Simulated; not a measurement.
## Single-point calculation of MnCl₂

- system: MnCl₂ (3 atoms in the cell)
- method: DFT PBEsol, scalar-relativistic, plane waves, PAW, spin-polarised

The structure derives from an entry of the Crystallography Open Database. Figures and captions count atoms from 1; the log counts them from 0 in places.

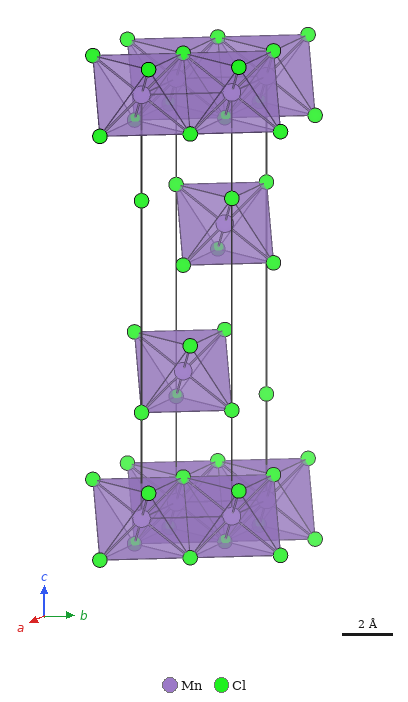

The structure as given in the input (polyhedral view of the cell 3 times as large as that of the calculation, set on its symmetry axes, seen slightly off an axis; polyhedra are completed across the faces of the cell). An atom can appear more than once, as a periodic image.

The input
```yaml
crystal:
  lattice:
    - [-1.843, 3.1921696383, 0.0]
    - [-3.686, 0.0, 0.0]
    - [-1.843, 1.0640565461, 5.8233333333]
  atoms:
    - { symbol: Mn, position: [0.0, 0.0, 0.0], spin: 4.5 }
    - { symbol: Cl, position: [0.75, 0.75, 0.75], spin: 0.1 }
    - { symbol: Cl, position: [0.25, 0.25, 0.25], spin: 0.1 }
magnetization:
  spin_polarized: true
basis:
  ecutwfc: 420
  fft_grid_basis: typed
kpoints:
  mp_grid: { grid: [9, 9, 10] }
hamiltonian:
  xc: pbesol
  pseudopotentials: { kind: paw }
scf:
  occupations: { method: gaussian, width: 0.05 }
output:
  forces: true
  stress: true
  eigenvalues: true
  bader: true
  write_density: true
  volumetric_format: npy
  populations: true
```

Run on 2 threads of Arm Neoverse N1, 98 GiB of memory available, shared host.

Run as:
```bash
dft run input.yaml --threads 2 --pin off --max-ram 4096MiB --backend cpu --events-out ev --progress --plain --runs-dir out
```

Output
```
Warning: crystal.symmetry: narrowed to the stabiliser of the k-point mesh — unitary ops 12 → 4; excluded 8 operations that carry a point of the 9×9×10 mesh (shift [0, 0, 0]) off the mesh (the run samples exactly the mesh kpoints.mp_grid names, as under crystal.symmetry.detect: false, and its converged state has the mesh's symmetry, not the crystal's; ε∞, the Born charges and the force constants of a linear response (`dielectric:` by the response, `phonons.method: dfpt`) are averaged over those of the crystal's operations that the state keeps within a tolerance, where `mesh_tensors`, `unaveraged_element` or `gamma_mean_max_change_ev_ang2` stands beside them; a row that `dielectric.field_direction` solves alone is averaged likewise, with nothing beside; a Γ-centred mesh of equal divisions is mapped onto itself by every operation and keeps the whole group, as does a half-shifted one under kpoints.further_shifts: images)
Engine: dft, aarch64-unknown-linux-gnu
Pseudopotentials: kind: paw
Pseudopotential: Mn, paw, valence charge 15, recommended cutoff 420 eV (normal), Mn.paw
Pseudopotential: Cl, paw, valence charge 7, recommended cutoff 420 eV (normal), Cl.paw
Functional definition: PBEsol
  exchange = pbesol_x
  correlation = pbesol_c
Crystal: 3 atoms, lattice volume = 68.519 Å³
Basis set: ecut = 420 eV, 1333 PW (Γ), exchange–correlation on 50×50×90 points (8 copies of the dense FFT grid, shifted against one another)
Bands: 21, of which v1, the nominal top of the filled ones, is band 15 counted from 1 (14 counted from 0)
Symmetry: 4 space group operations
k-points: 230 of 810
Non-local potential: Mn, projectors of the file, l = 0: 3, l = 1: 2, l = 2: 3, l = 3: 1
Non-local potential: Cl, projectors of the file, l = 0: 2, l = 1: 2, l = 2: 2
PAW form: soft (Blöchl's): semilocal exchange-correlation on the pseudo side does not see the compensation charge
PAW frozen core: Mn, regenerated for the run's functional, and the local potential with it (the file was generated under x = pbe(κ = 0.804, μ = 0.2195149727645171), c = pbe(β = 0.06672455060314922))
PAW frozen core: Cl, regenerated for the run's functional, and the local potential with it (the file was generated under x = pbe(κ = 0.804, μ = 0.2195149727645171), c = pbe(β = 0.06672455060314922))
PAW one-centre angular grid: Mn, 590 points (default); XC on 64 Gauss nodes
PAW one-centre angular grid: Cl, 110 points (default); XC on 64 Gauss nodes
Initial density: superposition of atomic densities (chi_scale 0.1, normalization cell, long waves kept (reshape's long-wave potential 0.22 eV rms))
Starting moments: Σ|m| = 4.7 μB on 3 of 3 sites
Initial wavefunctions: pseudopotential atomic-orbital guess
Functional: x = pbesol(κ = 0.804, μ = 0.12345679012345678), c = pbesol(β = 0.046)
SCF iter   1: F=—  HF=-5996.730385 eV  |F-HF|=—  |Δ(HF+E_count)|=         —  Δρ=8.87e-2 (↑8.87e-2 ↓7.87e-2)  dr2=2.56e1  dr2_m=1.56e-1  M=4.921 μB ∫|m|=4.921 μB  β_m=0.30  ethr=3.10e-3  ⟨swp⟩=5.8  Hψ=43969  notcnv=0
Mixer restart at iter 1: flushing history
preconditioner: auto → Kerker (q_TF=auto, 2.364 Å⁻¹)  [metal: Δε(μ)=0.009 eV  Ē_g=9.575 eV  σ=0.050 eV  W_gap=0.10  n_scr=16 (ndim 8)  ℏωp=20.6 eV  f_vac=0.043  D(μ)=2.65/eV (n_scr^D=22)]
spin=Collinear: Kerker preconditioning applied to the charge; magnetization (m = ρ↑ − ρ↓) channel mixes plain (no charge-response kernel on spin).
SCF iter   2: F=—  HF=-5994.408608 eV  |F-HF|=—  |Δ(HF+E_count)|=    2.32e0  Δρ=4.09e-2 (↑4.09e-2 ↓2.79e-2)  dr2=7.20e0  dr2_m=8.16e-2  M=5.000 μB ∫|m|=5.000 μB  β_m=0.40  ethr=3.10e-3  ⟨swp⟩=3.0  Hψ=24042  notcnv=0  defer=868
preconditioner: auto → none  [insulator: Δε(μ)=0.478 eV  Ē_g=9.835 eV  σ=0.050 eV  W_gap=1.00  n_scr=16 (ndim 8)  ℏωp=20.6 eV  f_vac=0.034  D(μ)=0.00/eV (n_scr^D=0)  ε∞_Penn≈5.4]
SCF iter   3: F=—  HF=-5992.752876 eV  |F-HF|=—  |Δ(HF+E_count)|=    1.66e0  Δρ=1.32e-2 (↑1.07e-2 ↓1.32e-2)  dr2=2.05e-1  dr2_m=1.81e-2  M=5.000 μB ∫|m|=5.000 μB  β_m=0.41  ethr=3.10e-3  ⟨swp⟩=3.8  Hψ=22003  notcnv=0  defer=818
SCF iter   4: F=—  HF=-5992.992388 eV  |F-HF|=—  |Δ(HF+E_count)|=   2.40e-1  Δρ=9.88e-3 (↑4.60e-3 ↓9.88e-3)  dr2=5.18e-2  dr2_m=1.62e-2  M=5.000 μB ∫|m|=5.000 μB  β_m=0.53  ethr=7.07e-4  ⟨swp⟩=2.5  Hψ=18145  notcnv=0  defer=818
SCF iter   5: F=—  HF=-5993.211568 eV  |F-HF|=—  |Δ(HF+E_count)|=   2.19e-1  Δρ=6.01e-3 (↑1.82e-3 ↓6.01e-3)  dr2=1.96e-2  dr2_m=8.79e-3  M=5.000 μB ∫|m|=5.000 μB  β_m=0.76  ethr=1.78e-4  ⟨swp⟩=2.6  Hψ=18202  notcnv=0  defer=818
SCF iter   6: F=—  HF=-5993.254304 eV  |F-HF|=—  |Δ(HF+E_count)|=   4.27e-2  Δρ=1.74e-3 (↑1.74e-3 ↓7.95e-4)  dr2=4.19e-3  dr2_m=2.16e-4  M=5.000 μB ∫|m|=5.000 μB  β_m=0.71  ethr=6.75e-5  ⟨swp⟩=2.7  Hψ=17953  notcnv=0  defer=818
SCF iter   7: F=—  HF=-5993.252150 eV  |F-HF|=—  |Δ(HF+E_count)|=   2.15e-3  Δρ=1.11e-3 (↑2.88e-4 ↓1.11e-3)  dr2=1.74e-3  dr2_m=1.25e-4  M=5.000 μB ∫|m|=5.000 μB  β_m=0.66  ethr=1.44e-5  ⟨swp⟩=2.0  Hψ=16486  notcnv=0  defer=818
SCF iter   8: F=—  HF=-5993.252803 eV  |F-HF|=—  |Δ(HF+E_count)|=   6.52e-4  Δρ=1.89e-4 (↑5.92e-5 ↓1.89e-4)  dr2=2.84e-5  dr2_m=8.37e-6  M=5.000 μB ∫|m|=5.000 μB  β_m=0.77  ethr=6.01e-6  ⟨swp⟩=2.3  Hψ=14752  notcnv=0  defer=818
SCF iter   9: F=—  HF=-5993.252811 eV  |F-HF|=—  |Δ(HF+E_count)|=   8.15e-6  Δρ=2.57e-5 (↑1.74e-5 ↓2.57e-5)  dr2=1.09e-7  dr2_m=2.81e-7  M=5.000 μB ∫|m|=5.000 μB  β_m=0.89  ethr=9.80e-8  ⟨swp⟩=2.3  Hψ=13813  notcnv=0  defer=818
SCF iter  10: F=—  HF=-5993.252811 eV  |F-HF|=—  |Δ(HF+E_count)|=   2.60e-7  Δρ=4.45e-6 (↑4.45e-6 ↓1.30e-6)  dr2=9.15e-9  dr2_m=3.72e-9  M=5.000 μB ∫|m|=5.000 μB  β_m=0.94  ethr=3.76e-10  ⟨swp⟩=2.0  Hψ=15214  notcnv=0  defer=818
SCF iter  11: F=-5993.252811 eV  HF=-5993.252811 eV  |F-HF|=4.77e-10  |Δ(HF+E_count)|=   1.89e-9  Δρ=5.51e-7 (↑2.23e-7 ↓5.51e-7)  dr2=5.98e-10  dr2_m=5.96e-11  M=5.000 μB ∫|m|=5.000 μB  ethr=3.16e-11  ⟨swp⟩=4.8  Hψ=42111  notcnv=0
SCF 1 converged in 11 iterations: F = -5993.252811 eV  dr2 = 5.98e-10
  greatest PAW one-centre occupation: 1.004 electrons in one spin orbital (limit 2), on the Mn atom at site 0 (counted from 0), in its partial waves of l = 1
```

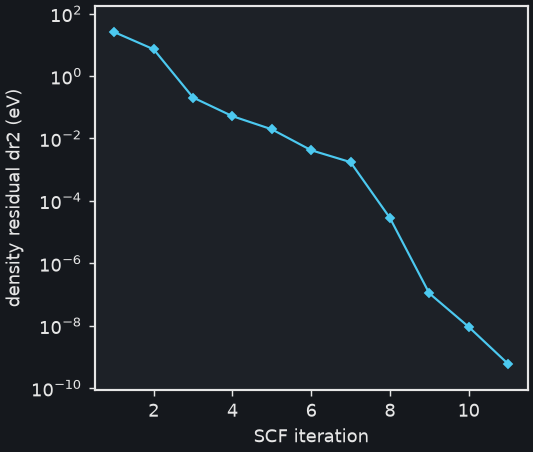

Convergence of the self-consistent field: density residual dr2 against the SCF iteration. The residual falls at every step.

```
SCF converged after 11 iterations
Magnetization: 5.0000 μB (17.0000 up, 12.0000 down)
Absolute magnetization: 5.0000 μB (∫|ρ↑−ρ↓|, with the PAW one-centre terms)
Spin contamination: 0.0064 ħ² per cell (⟨S²⟩ above its minimum at these occupations)
Per-site moments (μB) at R_I (Å): [(4.400766687410199, 1.0636035558823118), (0.11166304787170779, 1.0636035558823118), (0.11166304787170776, 1.063603555882312)]
Free energy (F): -5993.252811 eV
Harris-Foulkes:  -5993.252811 eV  (|F-HF|=4.77e-10)
Internal energy: -5993.252811 eV  (E = F + TS)
E sigma→0 (E₀):  -5993.252811 eV
Fermi energy:    5.530014 eV
--- Per-component energies (eV) ---
  E_band       = -406.844926
  E_kinetic    = 617.814125
  E_local      = -3514.645658  (includes V_loc(G=0)·N_el)
  E_nonlocal   = 313.611929
  E_hartree    = 1431.058925
  E_xc         = -319.913357
  E_vxc        = -381.319983  (∫ρ·V_xc dr)
  E_paw        = -2562.007551  (= ΣΔE_a)
  E_vpaw       = -304.424273  (= ΣTr[D̂ρ^β])
  E_aug_tail   = 0.000176  (compensation charges beyond the density's cutoff)
  E_ewald      = -1959.497915
  E_core_change = 0.326515  (= ΣΔE_core)
  E_smearing   = -0.000000  (= −TS)
  E_closure    = 0.000000  (closes the sum)
  Σ components = -5993.252811   (vs F -5993.252811, Δ=0.00e0)
--- Forces (eV/Å), atoms counted from 1 ---
  atom   1  Mn    -0.00000000    -0.00000000    -0.00000000
  atom   2  Cl    -0.00000015     0.00000008     0.70487146
  atom   3  Cl     0.00000015    -0.00000008    -0.70487146
  max |Σ_I F_I| component: 0.00e0 eV/Å
--- Stress (GPa, compression-positive) ---
       -3.233837       0.000014      -0.000004
        0.000014      -3.233822       0.000002
       -0.000004       0.000002      -3.536917
  P = ⅓ Tr σ = -3.3349 GPa (-33.349 kbar)
--- Band table (eV; the first three rows and the last of 460) ---
  k-point 0 ↑: bands = ["-75.9123", "-44.7904", "-44.7855", "-44.7855", "-10.6137", "-9.8335", "-0.4961", "0.9513", "0.9513", "2.6730", "2.6730", "2.8498", "2.8498", "3.0201", "3.0877", "4.6111", "4.6111", "7.8223", "9.7965", "13.0333", "13.0333"]
  k-point 1 ↑: bands = ["-75.9123", "-44.7904", "-44.7855", "-44.7855", "-10.5999", "-9.8519", "-0.4434", "0.9555", "0.9555", "2.6728", "2.6728", "2.8370", "2.8370", "2.9011", "3.0967", "4.6197", "4.6197", "7.9368", "9.8155", "13.0626", "13.0626"]
  k-point 2 ↑: bands = ["-75.9123", "-44.7904", "-44.7855", "-44.7855", "-10.5602", "-9.9033", "-0.2927", "0.9667", "0.9667", "2.6142", "2.6724", "2.6724", "2.8036", "2.8036", "3.0944", "4.6418", "4.6418", "8.2371", "9.8618", "13.1433", "13.1433"]
  k-point 229 ↓: bands = ["-71.0712", "-40.0360", "-40.0305", "-40.0231", "-9.6873", "-9.6813", "0.3053", "0.7675", "1.5897", "1.7173", "2.0263", "2.0986", "6.6602", "7.3172", "7.3472", "7.7881", "7.9892", "11.1976", "11.8410", "13.0760", "14.1332"]
--- Löwdin populations: 3 sites ---
  site symbol       q [e]    m [muB]
     0     Mn     13.8625     4.6674
     1     Cl      7.4914     0.1513
     2     Cl      7.4914     0.1513
  spilling = 0.005336 (of n_electrons = 29.000000)
--- Bader charges: 3 sites ---
  site symbol  charge [e]  shift [e]    m [muB]
     0     Mn      1.3223     0.0015     4.5861
     1     Cl     -0.6611     0.0007     0.2069
     2     Cl     -0.6611     0.0007     0.2069
  estimated error of the sums over rays = 2.6e-4 e
```

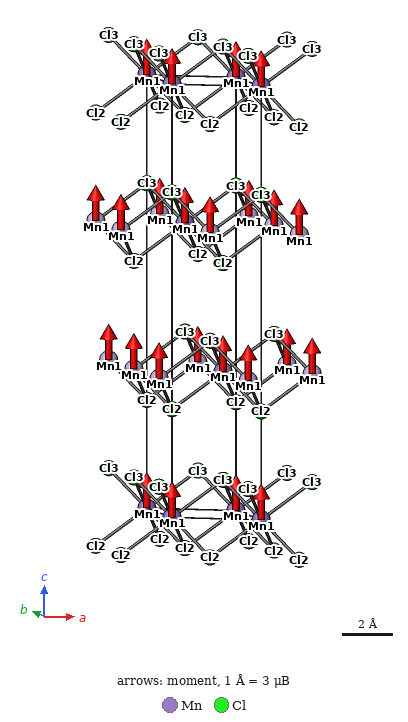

Magnetic moments of the sites as red arrows (ball-and-stick view of the cell 3 times as large as that of the calculation, set on its symmetry axes, seen slightly off an axis; neighbours outside the cell are drawn fainter; atoms are numbered from 1 in the order of the input); small moments hardly show. The run is collinear, so the axis drawn is arbitrary. Site moments: Mn1 (4.40 μB); Cl2, Cl3 (0.11 μB). They are counted near the atoms and needn't add up to the moment of the cell.

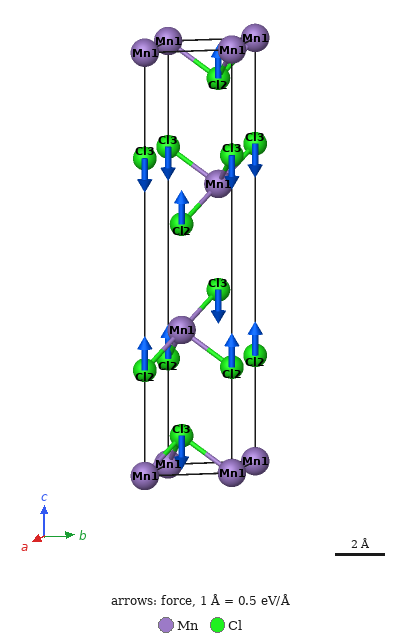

Forces on the atoms as blue arrows (ball-and-stick view of the cell 3 times as large as that of the calculation, set on its symmetry axes, seen slightly off an axis; atoms are numbered from 1 in the order of the input). The largest act on Cl2, Cl3 (0.70 eV/Å). The geometry is not a stationary point of this energy.

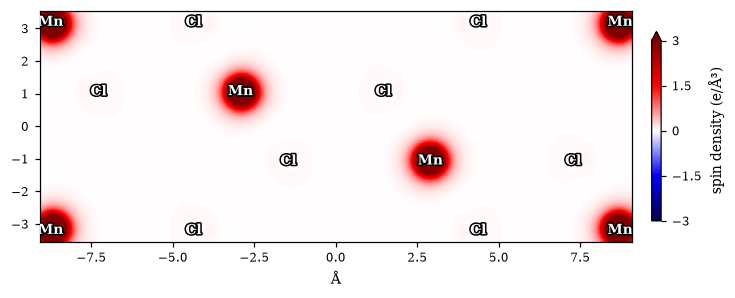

Spin density on the (110) plane of the conventional cell. The section cuts through Mn and Cl sites. The cell of the calculation (3 atoms) carries 5.0 μB net. In a PAW calculation such maps are meaningful between the atoms, not at the nuclei.

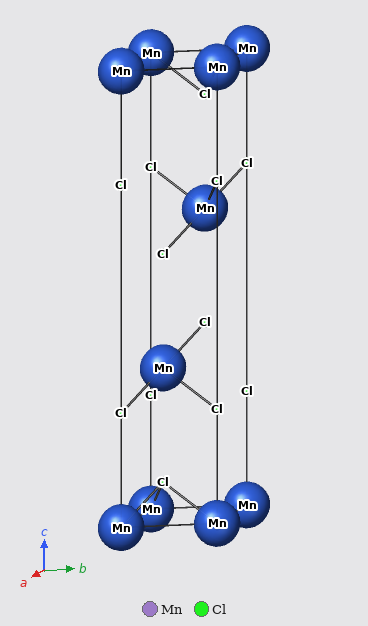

Isosurfaces of the spin density (up minus down) at +0.3 (blue) and −0.3 e/Å³ (red), seen slightly off an axis. Sticks mark near contacts. The outline is the cell set on symmetry axes. The cell of the calculation (3 atoms) carries 5.0 μB net. Only one sign reaches the isovalue.

Key numbers

- outcome: converged
- space group (tolerance 0.01 Å): R-3m (166)
- electrons treated: 29
- free energy: −5993.2528 eV
- Fermi energy: 5.530 eV
- gap on the k-point mesh: 1.65 eV
- net moment of the cell: 5.00 μB
- integrated absolute moment: 5.00 μB
- pressure: −3.33 GPa
- largest force (length of the vector): 0.705 eV/Å
- wall time: 64 s (CPU time 2 min)
- peak memory: 0.7 GiB

Notes

The program warns: the k-point mesh lowers the symmetry that the run can use. Semilocal DFT without U tends to delocalise the d electrons of such compounds and to underestimate the gap.
